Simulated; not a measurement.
**Geometry relaxation of MnGaGe (part 1 of 2)**

MnGaGe (P4/nmm, 6 atoms in the cell), computed with DFT PBE, scalar-relativistic, plane waves, PAW, spin-polarised.

The structure derives from a Materials Project entry. It belongs to a series of runs on one base structure; here: structure listed in a database for this formula (P4/nmm, No. 129). Figures and captions count atoms from 1; the log counts them from 0 in places.

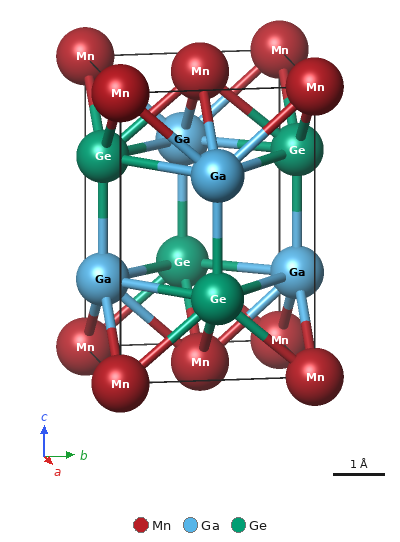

The structure as given in the input (ball-and-stick view of the cell of the calculation, seen slightly off an axis). An atom can appear more than once, as a periodic image.

### Input file
```yaml
crystal:
  lattice:
    - [3.945957, 0.0, 0.0]
    - [0.0, 3.945957, 0.0]
    - [0.0, 0.0, 5.910882]
  atoms:
    - { symbol: Mn, position: [0.0, 0.0, 0.0], spin: 2.4 }
    - { symbol: Mn, position: [0.5, 0.5, 0.0], spin: 2.4 }
    - { symbol: Ga, position: [0.0, 0.5, 0.703773] }
    - { symbol: Ga, position: [0.5, 0.0, 0.296227] }
    - { symbol: Ge, position: [0.0, 0.5, 0.280947] }
    - { symbol: Ge, position: [0.5, 0.0, 0.719053] }
basis:
  ecutwfc: 420
kpoints:
  mp_grid: { grid: [10, 10, 6] }
hamiltonian:
  xc: pbe
scf:
  occupations: { method: gaussian, width: 0.1 }
output:
  forces: true
  stress: true
  eigenvalues: true
  populations: true
  write_density: true
  write_potential: true
  elf: true
  volumetric_format: npy
magnetization:
  spin_polarized: true
relax:
  adjacent_minimum: "off"
  f_tol: 0.01
  max_steps: 80
  cell: { stress_tol: 0.05 }
```

Run on 1 thread of Arm Neoverse V1, 24 GiB of memory available, shared host.

Run as:
```bash
dft run input.yaml --threads 1 --pin off --max-ram 2560MiB --backend cpu --events-out ev --progress --plain --runs-dir out
```

### Log
```
Engine: dft, aarch64-unknown-linux-gnu
Pseudopotentials: kind: paw
Pseudopotential: Mn, paw, valence charge 15, recommended cutoff 420 eV (normal), Mn.paw
Pseudopotential: Ga, paw, valence charge 13, recommended cutoff 420 eV (normal), Ga.paw
Pseudopotential: Ge, paw, valence charge 14, recommended cutoff 420 eV (normal), Ge.paw
Functional definition: PBE
  parameter kappa = 0.804
  parameter beta = 0.06672455060314922
  exchange = pbe_x(kappa = kappa, mu = beta*pi^2/3)
  correlation = pbe_c(beta = beta)
Crystal: 6 atoms, lattice volume = 92.036 Å³
Basis set: ecut = 420 eV, 1803 PW (Γ), exchange–correlation on 54×54×80 points (8 copies of the dense FFT grid, shifted against one another)
Bands: 54, of which v1, the nominal top of the filled ones, is band 42 counted from 1 (41 counted from 0)
Symmetry: 16 space group operations
Space group: P4/nmm (ITA 129), of the structure as read, at distance tolerance 4.5e-5 Å
Magnetic group: BNS 129.411 (UNI 1071), of the structure as read, at distance tolerance 4.5e-5 Å
k-points: 84 of 600
Non-local potential: Mn, projectors of the file, l = 0: 3, l = 1: 2, l = 2: 3, l = 3: 1
Non-local potential: Ga, projectors of the file, l = 0: 2, l = 1: 2, l = 2: 3, l = 3: 1
Non-local potential: Ge, projectors of the file, l = 0: 2, l = 1: 2, l = 2: 3, l = 3: 1
PAW form: soft (Blöchl's): semilocal exchange-correlation on the pseudo side does not see the compensation charge
PAW one-centre angular grid: Mn, 590 points (default); XC on 64 Gauss nodes
PAW one-centre angular grid: Ga, 590 points (default); XC on 64 Gauss nodes
PAW one-centre angular grid: Ge, 590 points (default); XC on 64 Gauss nodes
Initial density: superposition of atomic densities (chi_scale 0.1, normalization cell)
Starting moments: Σ|m| = 4.8 μB on 2 of 6 sites
Initial wavefunctions: pseudopotential atomic-orbital guess
Functional: x = pbe(κ = 0.804, μ = 0.2195149727645171), c = pbe(β = 0.06672455060314922)
iter 1 solved again at ethr=2.71e-3 eV; its pass at ethr=3.10e-3 eV (dr2=2.28e0 eV) is discarded
SCF iter   1: F=—  HF=-23953.144034 eV  |F-HF|=—  |Δ(HF+E_count)|=         —  Δρ=2.53e-2 (↑2.40e-2 ↓2.53e-2)  dr2=2.30e0  dr2_m=1.24e-1  M=4.170 μB ∫|m|=4.811 μB  β_m=0.30  ethr=2.71e-3  ⟨swp⟩=1.3  Hψ=39726  notcnv=0
Mixer restart at iter 1: flushing history
preconditioner: auto → Kerker (q_TF=auto, 2.687 Å⁻¹)  [metal: Δε(μ)=0.001 eV  Ē_g=16.283 eV  σ=0.100 eV  W_gap=0.01  n_scr=36 (ndim 8)  ℏωp=31.9 eV  f_vac=0.000  D(μ)=3.76/eV (n_scr^D=36)]
spin=Collinear: Kerker preconditioning applied to the charge; magnetization (m = ρ↑ − ρ↓) channel mixes plain (no charge-response kernel on spin).
SCF iter   2: F=—  HF=-23952.999084 eV  |F-HF|=—  |Δ(HF+E_count)|=   1.45e-1  Δρ=1.79e-2 (↑1.73e-2 ↓1.79e-2)  dr2=2.22e0  dr2_m=7.03e-2  M=4.228 μB ∫|m|=4.892 μB  β_m=0.45  ethr=2.71e-3  ⟨swp⟩=2.0  Hψ=10975  notcnv=0
SCF iter   3: F=—  HF=-23953.831725 eV  |F-HF|=—  |Δ(HF+E_count)|=   8.33e-1  Δρ=1.58e-2 (↑1.58e-2 ↓1.46e-2)  dr2=2.24e0  dr2_m=2.93e-2  M=4.226 μB ∫|m|=4.902 μB  β_m=0.40  ethr=2.64e-3  ⟨swp⟩=2.0  Hψ=11411  notcnv=0  defer=368
SCF iter   4: F=—  HF=-23954.415347 eV  |F-HF|=—  |Δ(HF+E_count)|=   5.84e-1  Δρ=7.83e-3 (↑7.02e-3 ↓7.83e-3)  dr2=7.51e-1  dr2_m=6.90e-3  M=4.178 μB ∫|m|=4.833 μB  β_m=0.69  ethr=2.64e-3  ⟨swp⟩=2.1  Hψ=11576  notcnv=0  defer=766
SCF iter   5: F=—  HF=-23954.195937 eV  |F-HF|=—  |Δ(HF+E_count)|=   2.19e-1  Δρ=8.74e-3 (↑8.74e-3 ↓6.13e-3)  dr2=1.76e-1  dr2_m=2.20e-3  M=4.158 μB ∫|m|=4.772 μB  β_m=0.84  ethr=8.95e-4  ⟨swp⟩=3.0  Hψ=13318  notcnv=0  defer=737
SCF iter   6: F=—  HF=-23954.302540 eV  |F-HF|=—  |Δ(HF+E_count)|=         —  Δρ=4.61e-3 (↑4.61e-3 ↓3.07e-3)  dr2=5.20e-2  dr2_m=7.35e-4  M=4.166 μB ∫|m|=4.786 μB  β_m=0.84  ethr=2.09e-4  ⟨swp⟩=2.0  Hψ=16994  notcnv=0  defer=745
Mixer restart at iter 6: flushing history
SCF iter   7: F=—  HF=-23954.317023 eV  |F-HF|=—  |Δ(HF+E_count)|=   1.45e-2  Δρ=6.42e-3 (↑6.42e-3 ↓1.53e-3)  dr2=2.07e-2  dr2_m=9.48e-3  M=4.251 μB ∫|m|=4.894 μB  β_m=0.66  ethr=6.19e-5  ⟨swp⟩=2.0  Hψ=17550  notcnv=0  defer=750
SCF iter   8: F=—  HF=-23954.305273 eV  |F-HF|=—  |Δ(HF+E_count)|=   1.18e-2  Δρ=1.02e-3 (↑6.79e-4 ↓1.02e-3)  dr2=2.55e-3  dr2_m=3.20e-4  M=4.213 μB ∫|m|=4.847 μB  β_m=0.83  ethr=2.46e-5  ⟨swp⟩=2.0  Hψ=17843  notcnv=0  defer=746
SCF iter   9: F=—  HF=-23954.305227 eV  |F-HF|=—  |Δ(HF+E_count)|=   4.52e-5  Δρ=1.44e-3 (↑1.44e-3 ↓3.55e-4)  dr2=1.77e-3  dr2_m=3.36e-4  M=4.228 μB ∫|m|=4.870 μB  β_m=0.65  ethr=3.03e-6  ⟨swp⟩=2.0  Hψ=14920  notcnv=0  defer=746
SCF iter  10: F=—  HF=-23954.304807 eV  |F-HF|=—  |Δ(HF+E_count)|=   4.20e-4  Δρ=5.80e-4 (↑5.80e-4 ↓2.49e-4)  dr2=5.47e-4  dr2_m=2.68e-5  M=4.223 μB ∫|m|=4.865 μB  β_m=0.83  ethr=2.11e-6  ⟨swp⟩=2.0  Hψ=14885  notcnv=0  defer=746
SCF iter  11: F=—  HF=-23954.304947 eV  |F-HF|=—  |Δ(HF+E_count)|=   1.40e-4  Δρ=6.99e-5 (↑6.99e-5 ↓6.45e-5)  dr2=3.35e-5  dr2_m=5.76e-7  M=4.219 μB ∫|m|=4.859 μB  β_m=0.91  ethr=6.51e-7  ⟨swp⟩=2.0  Hψ=10631  notcnv=0  defer=745
SCF iter  12: F=—  HF=-23954.304953 eV  |F-HF|=—  |Δ(HF+E_count)|=   6.22e-6  Δρ=8.62e-5 (↑8.62e-5 ↓4.41e-5)  dr2=1.84e-5  dr2_m=6.41e-7  M=4.220 μB ∫|m|=4.861 μB  β_m=0.70  ethr=3.98e-8  ⟨swp⟩=2.0  Hψ=13162  notcnv=0  defer=746
SCF iter  13: F=—  HF=-23954.304948 eV  |F-HF|=—  |Δ(HF+E_count)|=   5.16e-6  Δρ=4.82e-5 (↑4.82e-5 ↓2.43e-5)  dr2=7.44e-6  dr2_m=1.54e-7  M=4.220 μB ∫|m|=4.861 μB  β_m=0.72  ethr=2.19e-8  ⟨swp⟩=2.0  Hψ=10899  notcnv=0  defer=745
SCF iter  14: F=—  HF=-23954.304949 eV  |F-HF|=—  |Δ(HF+E_count)|=   5.54e-7  Δρ=2.05e-5 (↑2.05e-5 ↓4.39e-6)  dr2=5.93e-7  dr2_m=7.28e-8  M=4.220 μB ∫|m|=4.860 μB  β_m=0.86  ethr=8.86e-9  ⟨swp⟩=1.9  Hψ=9837  notcnv=0  defer=745
SCF iter  15: F=—  HF=-23954.304949 eV  |F-HF|=—  |Δ(HF+E_count)|=   6.52e-8  Δρ=3.70e-6 (↑1.22e-6 ↓3.70e-6)  dr2=2.51e-8  dr2_m=3.03e-9  M=4.220 μB ∫|m|=4.860 μB  β_m=0.93  ethr=7.06e-10  ⟨swp⟩=2.0  Hψ=11001  notcnv=0  defer=745
SCF iter  16: F=—  HF=-23954.304949 eV  |F-HF|=—  |Δ(HF+E_count)|=   3.75e-8  Δρ=6.17e-6 (↑6.17e-6 ↓4.88e-6)  dr2=1.44e-7  dr2_m=6.42e-10  M=4.220 μB ∫|m|=4.860 μB  β_m=0.93  ethr=2.99e-11  ⟨swp⟩=1.9  Hψ=10088  notcnv=0  defer=745
SCF iter  17: F=-23954.304949 eV  HF=-23954.304949 eV  |F-HF|=1.80e-9  |Δ(HF+E_count)|=   1.24e-8  Δρ=7.83e-7 (↑7.83e-7 ↓4.65e-7)  dr2=1.90e-9  dr2_m=2.84e-11  M=4.220 μB ∫|m|=4.860 μB  ethr=2.99e-11  ⟨swp⟩=10.8  Hψ=56537  notcnv=0
SCF 1 converged in 17 iterations: F = -23954.304949 eV  dr2 = 1.90e-9
  greatest PAW one-centre occupation: 1.001 electrons in one spin orbital (limit 2), on the Mn atom at site 1 (counted from 0), in its partial waves of l = 1
relax step   1: F+E_penalty+E_count = -23954.30494859 eV  Δ(F+E_penalty+E_count) = +0.000e0 eV  max|allowed force component| = 1.491e-1 eV/Å  Δτ_max = 0.0000 Å  P = -0.751 GPa  Ω = 92.036 Å³  (17 SCF iters, dr2 threshold 1.00e-7 eV, accepted)
Crystal: 6 atoms, lattice volume = 91.618 Å³
Initial density: handed on by an earlier stage of this run
Starting moments: Σ|m| = 4.8 μB on 2 of 6 sites; this step starts from the density that it was given
Initial wavefunctions: those handed on with the density
iter 1 solved again at ethr=1.61e-6 eV; its pass at ethr=3.10e-3 eV (dr2=1.35e-3 eV) is discarded
SCF iter   1: F=—  HF=-23954.308677 eV  |F-HF|=—  |Δ(HF+E_count)|=         —  Δρ=2.72e-3 (↑2.72e-3 ↓1.63e-3)  dr2=1.33e-3  dr2_m=3.75e-3  M=4.150 μB ∫|m|=4.780 μB  β_m=0.65  ethr=1.61e-6  ⟨swp⟩=2.1  Hψ=37548  notcnv=0
preconditioner: auto → Kerker (q_TF=auto, 2.494 Å⁻¹)  [metal: Δε(μ)=0.005 eV  Ē_g=16.810 eV  σ=0.100 eV  W_gap=0.03  n_scr=28 (ndim 8)  ℏωp=32.0 eV  f_vac=0.003  D(μ)=3.08/eV (n_scr^D=20)]
spin=Collinear: Kerker preconditioning applied to the charge; magnetization (m = ρ↑ − ρ↓) channel mixes plain (no charge-response kernel on spin).
SCF iter   2: F=—  HF=-23954.308076 eV  |F-HF|=—  |Δ(HF+E_count)|=   6.01e-4  Δρ=9.42e-4 (↑4.30e-4 ↓9.42e-4)  dr2=5.55e-4  dr2_m=3.40e-4  M=4.152 μB ∫|m|=4.782 μB  β_m=0.57  ethr=1.59e-6  ⟨swp⟩=2.0  Hψ=16218  notcnv=0
SCF iter   3: F=—  HF=-23954.308477 eV  |F-HF|=—  |Δ(HF+E_count)|=   4.02e-4  Δρ=6.73e-4 (↑6.73e-4 ↓6.51e-4)  dr2=2.75e-4  dr2_m=3.46e-4  M=4.141 μB ∫|m|=4.767 μB  β_m=0.78  ethr=6.61e-7  ⟨swp⟩=2.0  Hψ=15841  notcnv=0
SCF iter   4: F=—  HF=-23954.308647 eV  |F-HF|=—  |Δ(HF+E_count)|=   1.70e-4  Δρ=2.02e-4 (↑2.02e-4 ↓1.65e-4)  dr2=2.94e-4  dr2_m=1.15e-6  M=4.132 μB ∫|m|=4.755 μB  β_m=0.89  ethr=3.27e-7  ⟨swp⟩=2.0  Hψ=10934  notcnv=0
SCF iter   5: F=—  HF=-23954.308526 eV  |F-HF|=—  |Δ(HF+E_count)|=   1.21e-4  Δρ=1.24e-4 (↑1.12e-4 ↓1.24e-4)  dr2=3.58e-5  dr2_m=1.68e-7  M=4.125 μB ∫|m|=4.743 μB  β_m=0.95  ethr=3.27e-7  ⟨swp⟩=2.5  Hψ=15873  notcnv=0
SCF iter   6: F=—  HF=-23954.308586 eV  |F-HF|=—  |Δ(HF+E_count)|=   5.98e-5  Δρ=7.54e-5 (↑7.54e-5 ↓7.25e-5)  dr2=1.33e-5  dr2_m=3.66e-8  M=4.128 μB ∫|m|=4.747 μB  β_m=0.76  ethr=4.26e-8  ⟨swp⟩=2.5  Hψ=16513  notcnv=0
SCF iter   7: F=—  HF=-23954.308595 eV  |F-HF|=—  |Δ(HF+E_count)|=   8.90e-6  Δρ=1.64e-5 (↑1.33e-5 ↓1.64e-5)  dr2=9.92e-7  dr2_m=2.58e-8  M=4.130 μB ∫|m|=4.750 μB  β_m=0.88  ethr=1.58e-8  ⟨swp⟩=2.0  Hψ=15837  notcnv=0
SCF iter   8: F=—  HF=-23954.308596 eV  |F-HF|=—  |Δ(HF+E_count)|=   1.45e-6  Δρ=1.08e-5 (↑7.45e-6 ↓1.08e-5)  dr2=3.84e-7  dr2_m=5.59e-9  M=4.130 μB ∫|m|=4.750 μB  β_m=0.86  ethr=1.18e-9  ⟨swp⟩=2.0  Hψ=14828  notcnv=0
SCF iter   9: F=—  HF=-23954.308596 eV  |F-HF|=—  |Δ(HF+E_count)|=   3.17e-7  Δρ=3.90e-6 (↑3.90e-6 ↓3.89e-6)  dr2=6.14e-8  dr2_m=2.07e-10  M=4.130 μB ∫|m|=4.750 μB  β_m=0.80  ethr=4.57e-10  ⟨swp⟩=2.0  Hψ=14848  notcnv=0
SCF iter  10: F=-23954.308596 eV  HF=-23954.308596 eV  |F-HF|=3.65e-8  |Δ(HF+E_count)|=   2.65e-8  Δρ=2.77e-6 (↑2.48e-6 ↓2.77e-6)  dr2=4.16e-8  dr2_m=1.64e-10  M=4.130 μB ∫|m|=4.751 μB  ethr=7.31e-11  ⟨swp⟩=5.4  Hψ=54023  notcnv=0
SCF 2 converged in 10 iterations: F = -23954.308596 eV  dr2 = 4.16e-8
relax step   2: F+E_penalty+E_count = -23954.30859636 eV  Δ(F+E_penalty+E_count) = -3.648e-3 eV  max|allowed force component| = 4.186e-2 eV/Å  Δτ_max = 0.0081 Å  P = -0.305 GPa  Ω = 91.618 Å³  energy of the carried Pulay correction = +1.399e-4 eV  (10 SCF iters, dr2 threshold 6.00e-7 eV, accepted)
Crystal: 6 atoms, lattice volume = 91.314 Å³
iter 1 solved again at ethr=5.13e-7 eV; its pass at ethr=3.10e-3 eV (dr2=4.31e-4 eV) is discarded
SCF iter   1: F=—  HF=-23954.309131 eV  |F-HF|=—  |Δ(HF+E_count)|=         —  Δρ=1.54e-3 (↑1.54e-3 ↓9.14e-4)  dr2=4.18e-4  dr2_m=1.21e-3  M=4.091 μB ∫|m|=4.705 μB  β_m=0.65  ethr=5.13e-7  ⟨swp⟩=2.0  Hψ=37028  notcnv=0
preconditioner: auto → Kerker (q_TF=auto, 2.495 Å⁻¹)  [metal: Δε(μ)=0.016 eV  Ē_g=16.823 eV  σ=0.100 eV  W_gap=0.09  n_scr=20 (ndim 8)  ℏωp=32.0 eV  f_vac=0.003  D(μ)=3.17/eV (n_scr^D=28)]
spin=Collinear: Kerker preconditioning applied to the charge; magnetization (m = ρ↑ − ρ↓) channel mixes plain (no charge-response kernel on spin).
SCF iter   2: F=—  HF=-23954.308976 eV  |F-HF|=—  |Δ(HF+E_count)|=   1.54e-4  Δρ=5.33e-4 (↑2.49e-4 ↓5.33e-4)  dr2=1.68e-4  dr2_m=1.13e-4  M=4.092 μB ∫|m|=4.706 μB  β_m=0.57  ethr=4.97e-7  ⟨swp⟩=2.1  Hψ=15955  notcnv=0
SCF iter   3: F=—  HF=-23954.309116 eV  |F-HF|=—  |Δ(HF+E_count)|=   1.39e-4  Δρ=4.15e-4 (↑4.15e-4 ↓3.95e-4)  dr2=8.63e-5  dr2_m=1.30e-4  M=4.085 μB ∫|m|=4.697 μB  β_m=0.78  ethr=2.00e-7  ⟨swp⟩=2.0  Hψ=15851  notcnv=0
SCF iter   4: F=—  HF=-23954.309170 eV  |F-HF|=—  |Δ(HF+E_count)|=   5.43e-5  Δρ=1.16e-4 (↑1.16e-4 ↓8.99e-5)  dr2=9.05e-5  dr2_m=4.88e-7  M=4.078 μB ∫|m|=4.687 μB  β_m=0.89  ethr=1.03e-7  ⟨swp⟩=2.1  Hψ=13448  notcnv=0
SCF iter   5: F=—  HF=-23954.309136 eV  |F-HF|=—  |Δ(HF+E_count)|=   3.41e-5  Δρ=6.56e-5 (↑5.96e-5 ↓6.56e-5)  dr2=1.02e-5  dr2_m=4.73e-8  M=4.073 μB ∫|m|=4.681 μB  β_m=0.95  ethr=1.03e-7  ⟨swp⟩=2.3  Hψ=14972  notcnv=0
SCF iter   6: F=—  HF=-23954.309152 eV  |F-HF|=—  |Δ(HF+E_count)|=   1.65e-5  Δρ=3.86e-5 (↑3.86e-5 ↓3.86e-5)  dr2=3.40e-6  dr2_m=7.07e-9  M=4.075 μB ∫|m|=4.683 μB  β_m=0.75  ethr=1.22e-8  ⟨swp⟩=2.0  Hψ=15293  notcnv=0
SCF iter   7: F=—  HF=-23954.309154 eV  |F-HF|=—  |Δ(HF+E_count)|=   1.94e-6  Δρ=9.02e-6 (↑7.38e-6 ↓9.02e-6)  dr2=3.04e-7  dr2_m=9.54e-9  M=4.076 μB ∫|m|=4.685 μB  β_m=0.88  ethr=4.05e-9  ⟨swp⟩=2.0  Hψ=15844  notcnv=0
SCF iter   8: F=—  HF=-23954.309155 eV  |F-HF|=—  |Δ(HF+E_count)|=   4.31e-7  Δρ=6.49e-6 (↑4.61e-6 ↓6.49e-6)  dr2=1.37e-7  dr2_m=1.63e-9  M=4.077 μB ∫|m|=4.685 μB  β_m=0.83  ethr=3.62e-10  ⟨swp⟩=2.0  Hψ=14806  notcnv=0
SCF iter   9: F=—  HF=-23954.309155 eV  |F-HF|=—  |Δ(HF+E_count)|=   9.95e-8  Δρ=2.62e-6 (↑2.62e-6 ↓2.51e-6)  dr2=2.72e-8  dr2_m=8.13e-11  M=4.077 μB ∫|m|=4.685 μB  β_m=0.81  ethr=1.64e-10  ⟨swp⟩=2.0  Hψ=14833  notcnv=0
SCF iter  10: F=-23954.309155 eV  HF=-23954.309155 eV  |F-HF|=1.70e-9  |Δ(HF+E_count)|=   1.53e-8  Δρ=8.49e-7 (↑6.23e-7 ↓8.49e-7)  dr2=3.10e-9  dr2_m=6.07e-11  M=4.077 μB ∫|m|=4.685 μB  ethr=3.23e-11  ⟨swp⟩=5.1  Hψ=53416  notcnv=0
SCF 3 converged in 10 iterations: F = -23954.309155 eV  dr2 = 3.10e-9
relax step   3: F+E_penalty+E_count = -23954.30915490 eV  Δ(F+E_penalty+E_count) = -5.585e-4 eV  max|allowed force component| = 4.654e-3 eV/Å  Δτ_max = 0.0035 Å  P = +0.008 GPa  Ω = 91.314 Å³  energy of the carried Pulay correction = +2.419e-4 eV  (10 SCF iters, dr2 threshold 2.61e-7 eV, accepted)
Initial wavefunctions: pseudopotential atomic-orbital guess (no wavefunctions were taken with the density)
iter 1 solved again at ethr=3.70e-8 eV; its pass at ethr=3.10e-3 eV (dr2=3.11e-5 eV) is discarded
```

Cost: the PBE cell relaxation behind this (6 atoms in its input) took 6.5 min of wall time on one thread of Arm Neoverse V1. The machine was shared, so the time is rough. The program was a development build.
